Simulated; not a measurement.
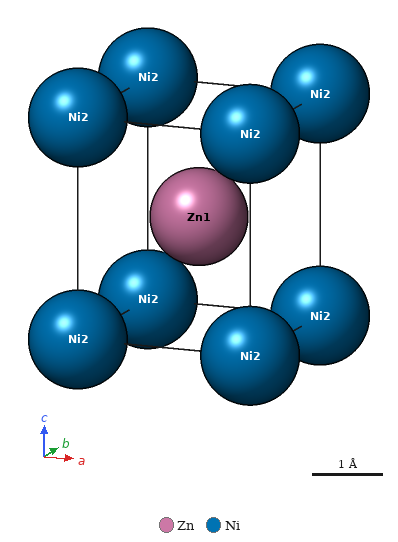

*The structure (spheres-only view of the cell of the calculation, seen slightly off an axis; atoms are numbered from 1 in the order of the input).*

Single-point calculation, with input and output: ZnNi

System: ZnNi (P4/mmm, 2 atoms in the cell).
Method: DFT PBE, scalar-relativistic, plane waves, PAW, no spin polarisation.

The structure derives from a Materials Project entry. Figures and captions count atoms from 1; the log counts them from 0 in places.

The program's output
```
Warning: 4 symmetry operations that the atoms keep within the bar at which the run's group was sought (crystal.symmetry.tolerance 1.0e-5, or twice it) were not taken beside the 4 unitary ones that the detection took (of a slab, those that keep its plane). If the more symmetric cell is meant, write the vectors of crystal.lattice to more decimals, or, with the positions in fractional coordinates, give it by lengths and angles (which lays the cell in the standard orientation, to which the deck's other Cartesian keys then refer), with the lengths that are meant to be equal typed equal, the angles likewise, and each angle that the symmetry fixes typed at its exact value (of a frozen-density pass: in the run whose state it reads). The detection then takes those 4 too, where the atoms keep them as a group. The lattice (crystal.lattice as typed, or as saved on a frozen-density pass laid at its state's geometry) misses each of them by more than the tolerance, the farthest off changing a squared length by the fraction 1.7e-5. The run does not impose them: its cell is that one, or, where this deck is also told that its lattice was moved onto its group, that cell laid onto the operations that were taken. If the cell is strained on purpose, what lies past the tolerance is rightly left out.
Engine: dft, x86_64-unknown-linux-gnu
Pseudopotentials: kind: paw
Pseudopotential: Zn, paw, valence charge 12, recommended cutoff 420 eV (normal), Zn.paw
Pseudopotential: Ni, paw, valence charge 18, recommended cutoff 420 eV (normal), Ni.paw
Functional definition: PBE
  parameter kappa = 0.804
  parameter beta = 0.06672455060314922
  exchange = pbe_x(kappa = kappa, mu = beta*pi^2/3)
  correlation = pbe_c(beta = beta)
Crystal: 2 atoms, lattice volume = 23.660 Å³
Basis set: ecut = 520 eV, 609 PW (Γ), exchange–correlation on 40×40×50 points (8 copies of the dense FFT grid, shifted against one another)
Bands: 19, of which v1, the nominal top of the filled ones, is band 15 counted from 1 (14 counted from 0)
Symmetry: 4 space group operations
Space group: C2/m (ITA 12), of the structure as read, at distance tolerance 2.9e-5 Å
k-points: 962 of 3584
Non-local potential: Zn, projectors of the file, l = 0: 2, l = 1: 2, l = 2: 3, l = 3: 1
Non-local potential: Ni, projectors of the file, l = 0: 3, l = 1: 2, l = 2: 3, l = 3: 1
PAW form: soft (Blöchl's): semilocal exchange-correlation on the pseudo side does not see the compensation charge
PAW one-centre angular grid: Zn, 590 points (default); XC on 64 Gauss nodes
PAW one-centre angular grid: Ni, 590 points (default); XC on 64 Gauss nodes
Initial density: superposition of atomic densities (neutral atoms: chi_scale 0, normalization atom), corrected by the library's trained network
Initial wavefunctions: pseudopotential atomic-orbital guess
Functional: x = pbe(κ = 0.804, μ = 0.2195149727645171), c = pbe(β = 0.06672455060314922)
SCF iter   1: F=—  HF=-9159.256025 eV  |F-HF|=—  |Δ(HF+E_count)|=         —  Δρ=2.44e-3  dr2=6.88e-4  ethr=1.77e-3  ⟨swp⟩=4.9  Hψ=82857  notcnv=0
preconditioner: auto → none  [metal: Δε(μ)=0.024 eV  Ē_g=11.420 eV  σ=0.150 eV  W_gap=0.09  n_scr=6 (ndim 8)  ℏωp=35.8 eV  f_vac=0.000  D(μ)=0.64/eV (n_scr^D=2)  sad-step TF]
SCF iter   2: F=—  HF=-9159.256212 eV  |F-HF|=—  |Δ(HF+E_count)|=   1.87e-4  Δρ=1.44e-3  dr2=3.06e-4  ethr=2.29e-6  ⟨swp⟩=2.7  Hψ=42760  notcnv=0
SCF iter   3: F=—  HF=-9159.256224 eV  |F-HF|=—  |Δ(HF+E_count)|=   1.27e-5  Δρ=4.91e-4  dr2=3.24e-5  ethr=1.02e-6  ⟨swp⟩=2.1  Hψ=26173  notcnv=0
SCF iter   4: F=—  HF=-9159.256244 eV  |F-HF|=—  |Δ(HF+E_count)|=   2.00e-5  Δρ=1.23e-4  dr2=1.25e-6  ethr=1.08e-7  ⟨swp⟩=2.0  Hψ=25753  notcnv=0
SCF iter   5: F=—  HF=-9159.256245 eV  |F-HF|=—  |Δ(HF+E_count)|=   5.88e-7  Δρ=4.23e-5  dr2=2.43e-7  ethr=4.18e-9  ⟨swp⟩=2.1  Hψ=31112  notcnv=0
SCF iter   6: F=-9159.256245 eV  HF=-9159.256245 eV  |F-HF|=3.30e-9  |Δ(HF+E_count)|=   4.19e-8  Δρ=8.07e-6  dr2=9.96e-9  ethr=3.33e-10  ⟨swp⟩=6.1  Hψ=87469  notcnv=0
SCF 1 converged in 6 iterations: F = -9159.256245 eV  dr2 = 9.96e-9
  greatest PAW one-centre occupation: 1.001 electrons in one spin orbital (limit 2), on the Ni atom at site 1 (counted from 0), in its partial waves of l = 1
```

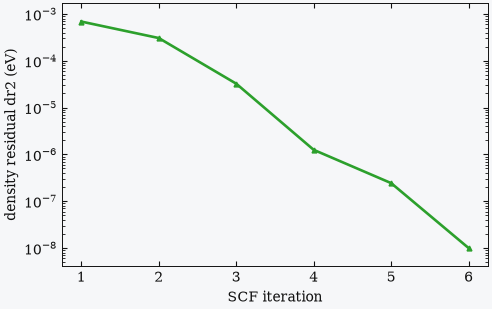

*Convergence of the self-consistent field: density residual dr2 against the SCF iteration.*

The residual falls at every step.

```
SCF converged after 6 iterations
Free energy (F): -9159.256245 eV
Harris-Foulkes:  -9159.256245 eV  (|F-HF|=3.30e-9)
Internal energy: -9159.249057 eV  (E = F + TS)
E sigma→0 (E₀):  -9159.252651 eV
Entropy (-TS):   -0.007188 eV (-3.594 meV/atom)
Fermi energy:    15.378871 eV
--- Per-component energies (eV) ---
  E_band       = -223.553623
  E_kinetic    = 416.758694
  E_local      = -5096.898452  (includes V_loc(G=0)·N_el)
  E_nonlocal   = 1250.521548
  E_hartree    = 2146.945501
  E_xc         = -223.464700
  E_vxc        = -163.261916  (∫ρ·V_xc dr)
  E_paw        = -3458.477560  (= ΣΔE_a)
  E_vpaw       = -924.570173  (= ΣTr[D̂ρ^β])
  E_aug_tail   = 0.000261  (compensation charges beyond the density's cutoff)
  E_ewald      = -4194.634348
  E_smearing   = -0.007188  (= −TS)
  E_closure    = -0.000000  (closes the sum)
  Σ components = -9159.256245   (vs F -9159.256245, Δ=0.00e0)
--- Forces (eV/Å), atoms counted from 1 ---
  atom   1  Zn     0.00000000     0.00000000     0.00000000
  atom   2  Ni     0.00000000     0.00000000     0.00000000
  max |Σ_I F_I| component: 6.31e-30 eV/Å
--- Stress (GPa, compression-positive) ---
        3.382609      -0.000000       0.073662
       -0.000000       3.399652      -0.000000
        0.073662      -0.000000       2.715931
  P = ⅓ Tr σ = 3.1661 GPa (31.661 kbar)
--- Band table (eV; the first three rows and the last of 962) ---
  k-point 0: bands = ["-87.4723", "-47.9132", "-47.8430", "-47.8430", "5.1663", "7.6644", "7.7708", "8.5748", "8.5749", "8.7725", "13.0366", "13.2111", "14.5145", "14.5145", "14.7879", "18.3196", "24.3465", "25.4088", "25.4091"]
  k-point 1: bands = ["-87.4723", "-47.9134", "-47.8430", "-47.8430", "5.2390", "7.6704", "7.7846", "8.5746", "8.5748", "8.7738", "13.0301", "13.1755", "14.4917", "14.4917", "14.7861", "17.8262", "24.9904", "25.5238", "25.5241"]
  k-point 2: bands = ["-87.4723", "-47.9140", "-47.8430", "-47.8429", "5.4543", "7.6874", "7.8256", "8.5743", "8.5745", "8.7775", "13.0119", "13.0457", "14.4289", "14.4289", "14.7809", "16.7699", "25.8626", "25.8629", "26.5151"]
  k-point 961: bands = ["-87.4640", "-47.9079", "-47.8896", "-47.8896", "7.7060", "8.0002", "8.0002", "8.8286", "9.0930", "12.0752", "12.3241", "12.3244", "14.5948", "15.2144", "20.7075", "20.8416", "20.8427", "20.8565", "20.8579"]
```

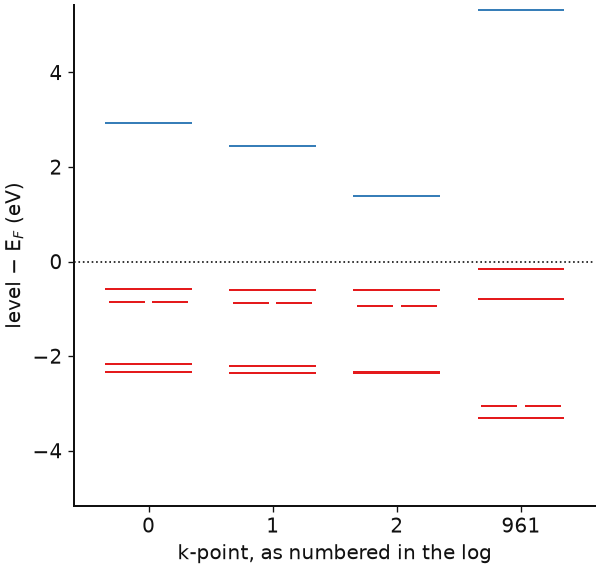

*Kohn–Sham levels near the Fermi level (dotted) at the few k-points that the log prints; levels within 0.02 eV of each other stand side by side.*

The system is metallic on the full mesh.

The run was set up as follows.

Input
```yaml
crystal:
  lattice:
    - [1.884200049, -1.8955399174, 0.2083440355]
    - [1.884200049, 1.8955399174, 0.2083440355]
    - [-0.3617980267, 0.0, 3.2722480715]
  atoms:
    - { symbol: Zn, position: [0.5, 0.5, 0.5] }
    - { symbol: Ni, position: [0.0, 0.0, 0.0] }
basis:
  ecutwfc: 520.0
kpoints:
  mp_grid: { grid: [16, 16, 14] }
hamiltonian:
  xc: pbe
scf:
  occupations: { method: gaussian, width: 0.15 }
output:
  forces: true
  stress: true
  eigenvalues: true
```

Launch command:
```bash
dft run input.yaml --threads 2 --pin off --max-ram 4096MiB --backend cpu --events-out ev --progress --plain --runs-dir out
```

Key numbers

| quantity | value |
| --- | --- |
| outcome | converged |
| space group (tolerance 0.01 Å) | P4/mmm (123) |
| electrons treated | 30 |
| free energy | −9159.2562 eV |
| Fermi energy | 15.379 eV |
| gap on the k-point mesh | none (metallic) |
| pressure | 3.17 GPa |
| largest force (length of the vector) | under 0.001 eV/Å |
| hardware | 2 threads of Intel Xeon (Sapphire Rapids), 16 GiB of memory available, shared host |
| wall time | 8.6 s (CPU time 17 s) |
| peak memory | 0.8 GiB |

Remarks

Warnings of the run: near-symmetries of the structure were not used. The run has no spin polarisation, so a magnetic state may lie lower.
